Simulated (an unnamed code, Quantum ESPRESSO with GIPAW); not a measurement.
# BaYF5: NMR parameters from first principles, part 2 of 2

What would the 19F NMR spectrum of BaYF5 look like, and which site gives which line?

Quantum ESPRESSO with GIPAW; PBE.

So far. Step 3 (Shieldings): An axis of order three or more runs through Ba, Y and F(1), so two principal values coincide and the skew is ±1. In this run the largest span is that of F(1) (site symmetry 4/mmm), with principal values 38.6, 208.2 and 208.2 ppm.

## Step 4: Field gradients

Level of this step: DFT, PBE, plane-wave PAW, default files, scalar-relativistic, field gradients (unnamed code).

137Ba has a quadrupole moment, which couples to the field gradient and broadens the lines. The gradient is a property of the ground-state density and needs no response; it is taken from a second code that counts the whole PAW charge. C_Q = eQV_zz/h, with Q = 0.236 barn for 137Ba.

This step: DFT, PBE, plane-wave PAW, default files (PAW set soft_2), scalar-relativistic, field gradients (unnamed code), on the same atoms.

input.yaml reads:

```yaml
crystal:
  lattice:
    - [3.906738, 0.0, 0.0]
    - [0.0, 3.906738, 0.0]
    - [0.0, 0.0, 6.763977]
  atoms:
    - { symbol: Ba, position: [0.5, 0.5, 0.5] }
    - { symbol: "Y", position: [0.0, 0.0, 0.0] }
    - { symbol: F, position: [0.0, 0.0, 0.5] }
    - { symbol: F, position: [0.0, 0.5, 0.1847729746] }
    - { symbol: F, position: [0.0, 0.5, 0.8152270254] }
    - { symbol: F, position: [0.5, 0.0, 0.1847729746] }
    - { symbol: F, position: [0.5, 0.0, 0.8152270254] }
kpoints:
  mp_grid: { grid: [5, 5, 3] }
scf:
  occupations: { method: fixed }
hamiltonian:
  xc: pbe
output:
  forces: false
  stress: false
  efg: { quadrupole_moments_barn: { Ba: 0.236 } }
```

On the command line:

```
$ dft run input.yaml --threads 4 --pin off --max-ram 8192MiB --backend cpu --events-out ev --progress --plain --runs-dir out
```

The program printed:

```text
[... set-up, SCF cycles and energies left out ...]
--- PAW observables at the nuclei: V_zz in 10²¹ V/m², potentials from the cell's mean, atoms counted from 1 ---
  atom   1  Ba V_zz =    +1.587798   η = 0.0000   by run symmetry: allowed   C_q = +9.0607 MHz
  atom   2  Y  V_zz =    +3.094391   η = 0.0000   by run symmetry: allowed
  atom   3  F  V_zz =    -2.752615   η = 0.0000   by run symmetry: allowed
  atom   4  F  V_zz =    +2.427469   η = 0.7475   by run symmetry: allowed
  atom   5  F  V_zz =    +2.427469   η = 0.7475   by run symmetry: allowed
  atom   6  F  V_zz =    +2.427469   η = 0.7475   by run symmetry: allowed
  atom   7  F  V_zz =    +2.427469   η = 0.7475   by run symmetry: allowed
[the lines on potentials at the nuclei are left out]
```

The job ended after 2.4 s (4 threads of Arm Neoverse V1, shared host; peak memory 0.47 GiB).

gipaw.x (job efg) gives them too; on PAW files it lacks the augmentation charge of neighbouring atoms. V_zz in 10²¹ V/m²:

```csv
site,unnamed code,gipaw.x,"η_Q, first","η_Q, second"
Ba,1.588,1.863,0.00,0.00
Y,3.094,2.886,0.00,0.00
F(1),-2.753,-2.031,0.00,0.00
F(2),2.427,2.342,0.75,0.61
```

Among gradients over 0.05 the ratio is farthest from one on F(1), by 26 %; the first column is used below.

Among nuclei of half-integer spin the second-order effect is largest for 137Ba on Ba (spin 3/2, C_Q 9.06 MHz): at 9.4 T it moves the centre of gravity of the MAS line by -1024 ppm from δ_iso, and by a quarter of that at twice the field, by δ_Q = −(3/40)(C_Q/ν0)²(1 + η²/3)[I(I+1) − 3/4]/[I²(2I−1)²] × 10⁶ ppm with ν0 = 44.8 MHz. A line so broad is out of reach of MAS and is recorded static.

## Step 5: From shieldings to shifts

Spectra are read against a reference compound, and shifts rise as shieldings fall. A slope other than one corrects for the functional's tendency to overstate or understate differences of shielding.

Reference lines, from the same functional and files: 19F: δ = (115.5 − σ) / 1.179, zero at CFCl3, fitted to 7 measured values, from BaF2, CdF2, KF, LiF, MgF2, NaF and ZnF2, with a scatter of 6.5 ppm r.m.s. (CaF2 fall off this line, as semilocal functionals put their cations' empty d or f shells too low, and are left out), on σ without the shape term. Kinds of site that fitted badly were split off after the misses were seen, so the scatter is that of the points kept.

Covalently bonded atoms count as neighbours within 1.18 times the sum of their radii. Otherwise a cation's neighbours lie within 1.2 times its shortest bond (1.3 for large cations, each anion's radius taken off where they differ), and an anion's are the cations that count it.

| site | atom no. | atoms in cell | surroundings | bonds (Å) | δ_iso (ppm) | C_Q (MHz) | η_Q |
| --- | --- | --- | --- | --- | --- | --- | --- |
| Ba | 1 | 1 | BaF12 | 2.76 to 2.89 | - | 9.06 | 0.00 |
| Y | 2 | 1 | YF8 | 2.319 | - | - | - |
| F(1) | 3 | 1 | bound to Ba4 | 2.762 | -30.7 | - | - |
| F(2) | 4 | 4 | bound to Y2Ba2 | 2.32 to 2.89 | -37.9 | - | - |

The 2 F sites spread over 8.5 ppm in shielding, from F(1) (least shielded) to F(2).

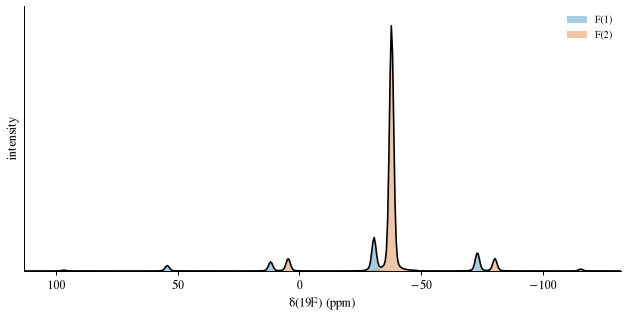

Simulated spectrum: 19F MAS at 40 kHz, 23.5 T (941.8 MHz), lines broadened by 2 ppm; rigid lattice, with dipolar and J couplings left out. Lines over 1.5 % of the strongest (ppm: area): 54.3: 0.02, 11.8: 0.04, 4.6: 0.05, -30.7: 0.13, -37.9: 1.00, -73.1: 0.08, -80.3: 0.05. Spinning sidebands lie 42.5 ppm apart.

At this broadening the 2 isotropic lines are resolved; in a real sample the residual dipolar coupling among these abundant spins may hide that.

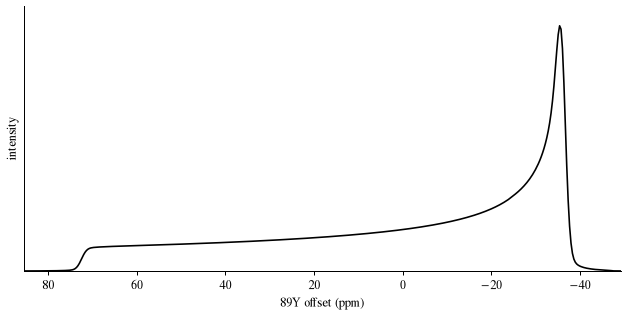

Simulated spectrum: 89Y static powder, 20 T (41.9 MHz), lines broadened by 2.2 ppm; the axis counts ppm from the isotropic position of Y, as −Δσ; rigid lattice, with dipolar and J couplings left out. Most prominent maxima (ppm: height): -35.4: 1.00.

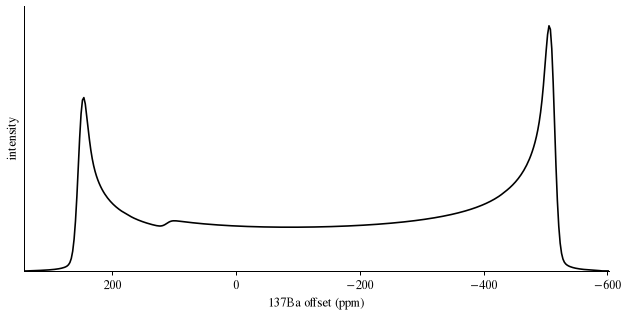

Simulated spectrum: 137Ba static powder, 23.5 T (111.9 MHz), central transition to second order, lines broadened by 15 ppm; the axis counts ppm from the isotropic position of Ba, as −Δσ; rigid lattice, with dipolar and J couplings and satellite transitions left out. Most prominent maxima (ppm: height): 246: 0.71, -506: 1.00.

## Step 6: What the settings change

Each row names what was changed: the structure as given shows what the relaxation did; another cutoff tests the basis.

Changes of σ_iso (ppm) against the run above (PBE, cutoffs 55 and 330 Ry, mesh 4×4×2).

```csv
run,f-sum miss,Ba,Y,F(1),F(2)
structure as given,0.015,-1.6,+1.2,+0.1,-0.4
cutoffs 70 and 420 Ry,0.010,+0.8,+1.0,+0.2,+0.1
```

The largest move is -1.6 ppm, on Ba, from structure as given.

## Step 7: Summary of results

```
19F shift                          : -30.7, -37.9 ppm
89Y shielding without shape term   : 2697.5 ppm
137Ba shielding without shape term : 5358 ppm
137Ba size of C_Q                  : 9.06 MHz
```

19F has 2 sites, in the ratio 1:4: F(1) (bound to Ba4) at a shift of -30.7 and F(2) (bound to Y2Ba2) at a shift of -37.9 ppm. Going to cutoffs 70 and 420 Ry changes no isotropic shielding by more than 1.1 ppm, a first measure of the error left in that respect. A finer mesh was not carried through on these files. Spin-orbit coupling is missing, which matters for Ba; it can also move field gradients at such atoms, by some per cent and up to a factor of two. The scalar-relativistic files are used with non-relativistic response operators, which weighs most on the heavy atoms' own shieldings. This build of gipaw.x prints that it is not audited and that its numbers are no references by themselves. It also reports spline_ps as false although the input sets it; why was not traced. Without spin-orbit coupling, gradients at and beside the heavy atoms are unsure.

[Banner, clock, file and message-heading lines were taken out of the pw.x and gipaw.x logs.]

[Logs are printed without paths, hosts, clocks, repeated set-up lines and the standing remarks that a program may print on its own settings, such as how far it seeks lower states.]

[Hosts, paths, dates, database ids (printed as entryN), source tags and the programs' standing remarks are cut or masked in the printed files.]

[Where no reference line passes its bar on scatter, no shift is given, so a measured shift of this compound may stand uncompared.]

[This study's Quantum ESPRESSO runs used a patched development version (8.0dev).]
